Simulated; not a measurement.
# LiF: a listed cell, distorted in several ways

A set of self-consistent runs on LiF under random distortions, swapped elements, distortions that keep the symmetry, to map its energy surface near the listed cell.

Program: an electronic-structure code. Level of theory: DFT PBEsol, scalar-relativistic, plane waves, PAW. These are calculated values, not measurements.

1 further run of the same task is left out (it didn't finish).

## Step 1: The system as given

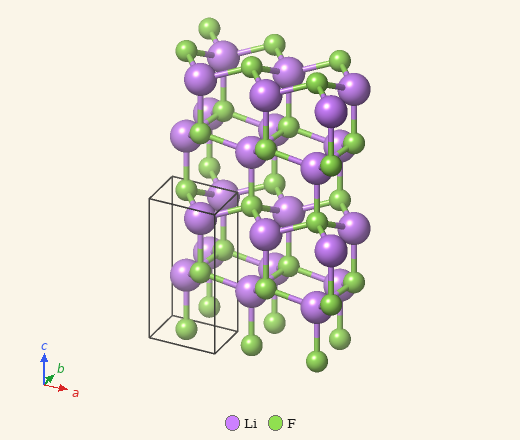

The starting structure, seen slightly off an axis (lithium purple, fluorine green). 3×2×2 cells are drawn.

Structure file:

```
Li F
1.0
     3.06094    0.00000    0.00000
    -1.53047    2.65085    0.00000
     0.00000    0.00000    4.80732
Li F
2 2
Direct
  0.33333 0.66667 0.38115
  0.66667 0.33333 0.88115
  0.33333 0.66667 0.99384
  0.66667 0.33333 0.49384
```

The structure comes from the Materials Project (structure only).

## Step 2: One element swapped, cell strained: F → Cl, first probe

Against the listed cell: Cl takes all sites of F, and lengths are scaled by 1.146 as a first guess of the size; strain xx, yy, zz, yz, xz, xy = -4.5, -4.5, +1.5, +0.0, +0.0, +0.0 %; atoms moved by 0.03 Å root mean square, at most 0.03 Å.

input.yaml reads:

```yaml
crystal:
  lattice:
    - [3.3481777481, 0.0, 0.0]
    - [-1.674088874, 2.8996069863, 0.0]
    - [0.0, 0.0, 5.5889789143]
  atoms:
    - { symbol: Li, position: [0.33333333, 0.66666667, 0.3749137827] }
    - { symbol: Li, position: [0.66666667, 0.33333333, 0.8749137827] }
    - { symbol: Cl, position: [0.33333333, 0.66666667, 1.0000842173] }
    - { symbol: Cl, position: [0.66666667, 0.33333333, 0.5000842173] }
basis:
  ecutwfc: 420
kpoints:
  mp_grid: { grid: [6, 6, 4] }
hamiltonian:
  xc: pbesol
scf:
  occupations: { method: gaussian, width: 0.1 }
output:
  forces: true
  stress: true
  eigenvalues: true
```

Launch:

```bash
$ dft run input.yaml --threads 1 --pin off --max-ram 1331MiB --backend cpu --events-out ev --progress --plain --runs-dir out
```

Output (excerpt; [...] marks lines left out):

```text
[...]
SCF converged after 6 iterations
Free energy (F): -2533.521269 eV
[...]
E sigma→0 (E₀):  -2533.521269 eV
Fermi energy:    6.699843 eV
[...]
--- Forces (eV/Å), atoms counted from 1 ---
  atom   1  Li     0.00000000     0.00000000    -0.22826598
  atom   2  Li    -0.00000000    -0.00000000    -0.22826598
  atom   3  Cl     0.00000000    -0.00000000     0.22826544
  atom   4  Cl    -0.00000000     0.00000000     0.22826544
[...]
--- Stress (GPa, compression-positive) ---
       24.818508       0.000000      -0.000000
        0.000000      24.818508      -0.000000
       -0.000000      -0.000000      21.155916
  P = ⅓ Tr σ = 23.5976 GPa (235.976 kbar)
--- Band table (eV; the first three rows and the last of 21) ---
  k-point 0: bands = ["-38.4231", "-38.4100", "-10.7011", "-9.9935", "-0.5136", "2.7967", "2.7967", "3.2487", "3.3772", "3.3772", "10.8798", "12.7118", "13.4071", "13.4536"]
[...]
```

Wall time 0.88 s (1 thread of an x86-64 CPU, shared host); peak memory 0.33 GiB.

## Step 3: Substitution of an element, cell strained: F → Cl

input.yaml, as its differences from that of step 2:

```diff
@@ -13,3 +13,3 @@
 kpoints:
-  mp_grid: { grid: [6, 6, 4] }
+  mp_grid: { grid: [9, 9, 4] }
 hamiltonian:
@@ -17,3 +17,3 @@
 scf:
-  occupations: { method: gaussian, width: 0.1 }
+  occupations: { method: gaussian, width: 0.02 }
 output:
```

Launch:

```bash
$ dft run input.yaml --threads 1 --pin off --max-ram 1331MiB --backend cpu --events-out ev --progress --plain --runs-dir out
```

Output (excerpt; [...] marks lines left out):

```text
Warning: RAYON_NUM_THREADS=1 ignored (pool sized by the plan → 1); use --threads N
[...]
Pseudopotentials: kind: paw
Pseudopotential: Li, paw, valence charge 3, recommended cutoff 420 eV (normal), Li.paw
Pseudopotential: Cl, paw, valence charge 7, recommended cutoff 420 eV (normal), Cl.paw
Functional definition: PBEsol
[...]
Crystal: 4 atoms, lattice volume = 54.260 Å³
Basis set: ecut = 420 eV, 1099 PW (Γ), exchange–correlation on 48×48×80 points (8 copies of the dense FFT grid, shifted against one another)
Bands: 14, of which v1, the nominal top of the filled ones, is band 10 counted from 1 (9 counted from 0)
Symmetry: 12 space group operations
Space group: P63mc (ITA 186), of the structure as read, at distance tolerance 3.8e-5 Å
k-points: 36 of 324 (time reversal used)
[...]
SCF iter   1: F=—  HF=-2533.527463 eV  |F-HF|=—  |Δ(HF+E_count)|=         —  Δρ=4.08e-3  dr2=9.37e-3  ethr=1.77e-3  ⟨swp⟩=6.6  Hψ=2980  notcnv=0
[...]
SCF iter   6: F=-2533.521428 eV  HF=-2533.521428 eV  |F-HF|=1.34e-8  |Δ(HF+E_count)|=   7.29e-8  Δρ=5.90e-6  dr2=1.80e-8  ethr=5.00e-10  ⟨swp⟩=4.0  Hψ=1634  notcnv=0
[...]
SCF converged after 6 iterations
Free energy (F): -2533.521428 eV
[...]
E sigma→0 (E₀):  -2533.521428 eV
Fermi energy:    6.699834 eV
[...]
--- Forces (eV/Å), atoms counted from 1 ---
  atom   1  Li     0.00000000     0.00000000    -0.22853698
  atom   2  Li     0.00000000    -0.00000000    -0.22853698
  atom   3  Cl    -0.00000000    -0.00000000     0.22853207
  atom   4  Cl     0.00000000     0.00000000     0.22853207
[...]
--- Stress (GPa, compression-positive) ---
       24.814958       0.000000      -0.000000
        0.000000      24.814958      -0.000000
       -0.000000      -0.000000      21.157545
  P = ⅓ Tr σ = 23.5958 GPa (235.958 kbar)
--- Band table (eV; the first three rows and the last of 36) ---
  k-point 0: bands = ["-38.4230", "-38.4100", "-10.7011", "-9.9935", "-0.5136", "2.7967", "2.7967", "3.2487", "3.3772", "3.3772", "10.8798", "12.7118", "13.4071", "13.4535"]
[...]
```

Run time: 1.7 s. Hardware: 1 thread of an x86-64 CPU, shared host; peak memory 0.35 GiB.

## Step 4: A random distortion, cell strained

Against the listed cell: strain xx, yy, zz, yz, xz, xy = +0.1, +0.5, +0.9, -0.1, -1.0, -0.7 %; atoms moved by 0.06 Å root mean square, at most 0.08 Å.

input.yaml reads:

```yaml
crystal:
  lattice:
    - [3.0636334445, -0.0214265787, -0.0306093982]
    - [-1.5503726837, 2.6755084104, 0.0126008304]
    - [-0.0480732457, -0.0049034711, 4.8485714148]
  atoms:
    - { symbol: Li, position: [0.337646738, 0.6741435124, 0.3763012488] }
    - { symbol: Li, position: [0.6809093637, 0.3580159637, 0.8716583337] }
    - { symbol: F, position: [0.3265521113, 0.6578544077, 1.0033625481] }
    - { symbol: F, position: [0.654895054, 0.3099861162, 0.4986738695] }
basis:
  ecutwfc: 420
kpoints:
  mp_grid: { grid: [9, 9, 6] }
hamiltonian:
  xc: pbesol
scf:
  occupations: { method: gaussian, width: 0.02 }
output:
  forces: true
  stress: true
  eigenvalues: true
```

Launch:

```bash
$ dft run input.yaml --threads 1 --pin off --max-ram 1331MiB --backend cpu --events-out ev --progress --plain --runs-dir out
```

Output (excerpt; [...] marks lines left out):

```text
Warning: RAYON_NUM_THREADS=1 ignored (pool sized by the plan → 1); use --threads N
[...]
[... 2 set-up lines as earlier in the session ...]
Pseudopotential: F, paw, valence charge 7, recommended cutoff 420 eV (normal), F.paw
[... 1 set-up line as earlier in the session ...]
[...]
Crystal: 4 atoms, lattice volume = 39.578 Å³
Basis set: ecut = 420 eV, 761 PW (Γ), exchange–correlation on 48×48×72 points (8 copies of the dense FFT grid, shifted against one another)
Bands: 14, of which v1, the nominal top of the filled ones, is band 10 counted from 1 (9 counted from 0)
Symmetry: 1 space group operations
Space group: P1 (ITA 1), of the structure as read, at distance tolerance 3.4e-5 Å
k-points: 244 of 486 (time reversal used)
[...]
SCF iter   1: F=—  HF=-2012.995040 eV  |F-HF|=—  |Δ(HF+E_count)|=         —  Δρ=1.27e-2  dr2=3.94e-2  ethr=1.77e-3  ⟨swp⟩=6.0  Hψ=16456  notcnv=0
[...]
SCF iter   6: F=-2012.981814 eV  HF=-2012.981814 eV  |F-HF|=4.61e-8  |Δ(HF+E_count)|=   4.02e-8  Δρ=1.56e-5  dr2=5.82e-8  ethr=5.00e-10  ⟨swp⟩=5.0  Hψ=14622  notcnv=0
[...]
SCF converged after 6 iterations
Free energy (F): -2012.981814 eV
[...]
E sigma→0 (E₀):  -2012.981814 eV
Fermi energy:    2.940244 eV
[...]
--- Forces (eV/Å), atoms counted from 1 ---
  atom   1  Li    -0.00142031    -0.30914198     0.10843270
  atom   2  Li    -0.14129472    -0.26174074     0.27352870
  atom   3  F      0.14800101     0.23189722    -0.29649826
  atom   4  F     -0.00526920     0.33901819    -0.08548568
[...]
--- Stress (GPa, compression-positive) ---
        0.319885       0.682015       0.719097
        0.682011       0.454979       1.276644
        0.719101       1.276649       2.538097
  P = ⅓ Tr σ = 1.1043 GPa (11.043 kbar)
--- Band table (eV; the first three rows and the last of 244) ---
  k-point 0: bands = ["-40.6228", "-40.5548", "-20.1964", "-19.9853", "-3.0310", "-1.3630", "-1.2981", "-1.0080", "-0.9792", "-0.9013", "6.7817", "11.0142", "14.1681", "17.5692"]
[...]
```

It took 6.3 s on 1 thread of an x86-64 CPU, shared host; peak memory 0.45 GiB.

## Step 5: A change within the space group

The change: strain xx, yy, zz, yz, xz, xy = +3.3, +3.3, -5.7, +0.0, +0.0, +0.0 %; atoms moved by 0.25 Å root mean square, at most 0.25 Å.

input.yaml reads:

```yaml
crystal:
  lattice:
    - [3.1618590033, 0.0, 0.0]
    - [-1.5809295016, 2.73825022, 0.0]
    - [0.0, 0.0, 4.5331628498]
  atoms:
    - { symbol: Li, position: [0.33333333, 0.66666667, 0.4331582378] }
    - { symbol: Li, position: [0.66666667, 0.33333333, 0.9331582378] }
    - { symbol: F, position: [0.33333333, 0.66666667, 0.9418397622] }
    - { symbol: F, position: [0.66666667, 0.33333333, 0.4418397622] }
basis:
  ecutwfc: 420
kpoints:
  mp_grid: { grid: [9, 9, 6] }
hamiltonian:
  xc: pbesol
scf:
  occupations: { method: gaussian, width: 0.02 }
output:
  forces: true
  stress: true
  eigenvalues: true
```

Launch:

```bash
$ dft run input.yaml --threads 1 --pin off --max-ram 1331MiB --backend cpu --events-out ev --progress --plain --runs-dir out
```

Output (excerpt; [...] marks lines left out):

```text
Warning: RAYON_NUM_THREADS=1 ignored (pool sized by the plan → 1); use --threads N
[...]
[... 4 set-up lines as earlier in the session ...]
[...]
Crystal: 4 atoms, lattice volume = 39.248 Å³
Basis set: ecut = 420 eV, 759 PW (Γ), exchange–correlation on 48×48×64 points (8 copies of the dense FFT grid, shifted against one another)
Bands: 14, of which v1, the nominal top of the filled ones, is band 10 counted from 1 (9 counted from 0)
[... 1 set-up line as earlier in the session ...]
Space group: P63mc (ITA 186), of the structure as read, at distance tolerance 3.4e-5 Å
k-points: 48 of 486 (time reversal used)
[...]
SCF iter   1: F=—  HF=-2012.958220 eV  |F-HF|=—  |Δ(HF+E_count)|=         —  Δρ=1.28e-2  dr2=4.00e-2  ethr=1.77e-3  ⟨swp⟩=5.8  Hψ=3244  notcnv=0
[...]
SCF iter   6: F=-2012.944635 eV  HF=-2012.944635 eV  |F-HF|=4.35e-9  |Δ(HF+E_count)|=   3.32e-8  Δρ=5.59e-6  dr2=7.46e-9  ethr=5.00e-10  ⟨swp⟩=2.0  Hψ=2315  notcnv=0
[...]
SCF converged after 6 iterations
Free energy (F): -2012.944635 eV
[...]
E sigma→0 (E₀):  -2012.944635 eV
Fermi energy:    3.248423 eV
[...]
--- Forces (eV/Å), atoms counted from 1 ---
  atom   1  Li    -0.00000000     0.00000000    -0.03872580
  atom   2  Li     0.00000000    -0.00000000    -0.03872580
  atom   3  F      0.00000000    -0.00000000     0.03870351
  atom   4  F     -0.00000000     0.00000000     0.03870351
[...]
--- Stress (GPa, compression-positive) ---
        2.490447      -0.000000      -0.000000
       -0.000000       2.490447       0.000000
       -0.000000       0.000000      -4.344449
  P = ⅓ Tr σ = 0.2121 GPa (2.121 kbar)
--- Band table (eV; the first three rows and the last of 48) ---
  k-point 0: bands = ["-40.6322", "-40.5851", "-20.1180", "-19.6638", "-3.2012", "-1.4933", "-1.4933", "-1.0630", "-1.0630", "-0.4138", "6.9107", "12.0612", "14.7181", "16.8998"]
[...]
```

Wall time 1.3 s (1 thread of an x86-64 CPU, shared host); peak memory 0.34 GiB.

## Step 6: Summary of results

| step | case | energy (meV/atom) | pressure (GPa) | largest force (eV/Å) | gap on the mesh (eV) |
| --- | --- | --- | --- | --- | --- |
| 3 | substitution of an element, cell strained: F → Cl | n/a | 23.6 | 0.23 | 6.65 |
| 4 | a random distortion, cell strained | +0.0 | 1.1 | 0.40 | 7.68 |
| 5 | a change within the space group | +9.3 | 0.2 | 0.04 | 7.32 |

Energies are counted from step 4, with the smearing taken to zero. Other atoms or functionals have another zero of energy (n/a). 

In words: Among the distorted cells of the listed formula and level the largest force, 0.40 eV/Å, comes in step 4, shared by 2 atoms. Among the distorted cells of the listed formula and level the gap runs from 7.32 eV to 7.68 eV.

These are semilocal Kohn-Sham gaps, which aren't the measured quantity. Such gaps usually fall short of the measured ones.
